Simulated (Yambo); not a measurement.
# Optical absorption of AgBr with and without excitons

Bromargyrite (AgBr), cubic, space group Fm3̄m (No. 225), with a = 5.774 Å. Yambo solved the Bethe–Salpeter equation on PBE bands, whose empty ones were raised by 1.89 eV, with 6 filled and 2 empty bands. The dashed curve leaves the interaction of electron and hole out. All lines were widened by a Gaussian of 0.39 eV.

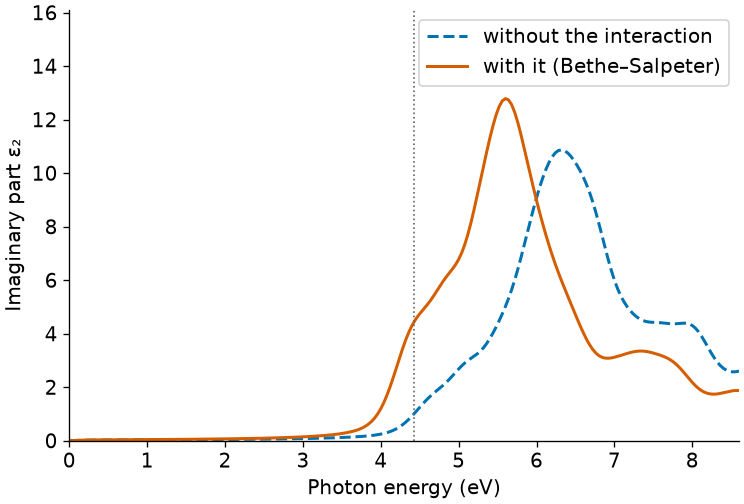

The dotted line marks the smallest vertical gap on the mesh, 4.43 eV. The run's lowest bright exciton, at 4.43 eV, lies within 0.05 eV of the gap. The interaction adds strength to the first part of the spectrum. The tallest peak lies at 5.6 eV with the interaction and at 6.3 eV without.

On a mesh of 12 × 12 × 12 k-points a binding energy isn't settled, but the trend is clear. All energies rest on the gap that was put in, which can be off by over 1 eV. Only the bands nearest the gap take part, so both curves lack strength, most of all at high energy. Spin–orbit coupling isn't included.

Unless a measurement is named, the values are calculated.

The run (Yambo, BSE, from stored screening, PBE, AgBr, 2 atoms, k-mesh 12×12×12, cutoff 76 Ry, 2 empty bands) took 8 min on 4 MPI ranks of Arm Neoverse V2, shared host. The earlier runs whose files it reads are not counted.
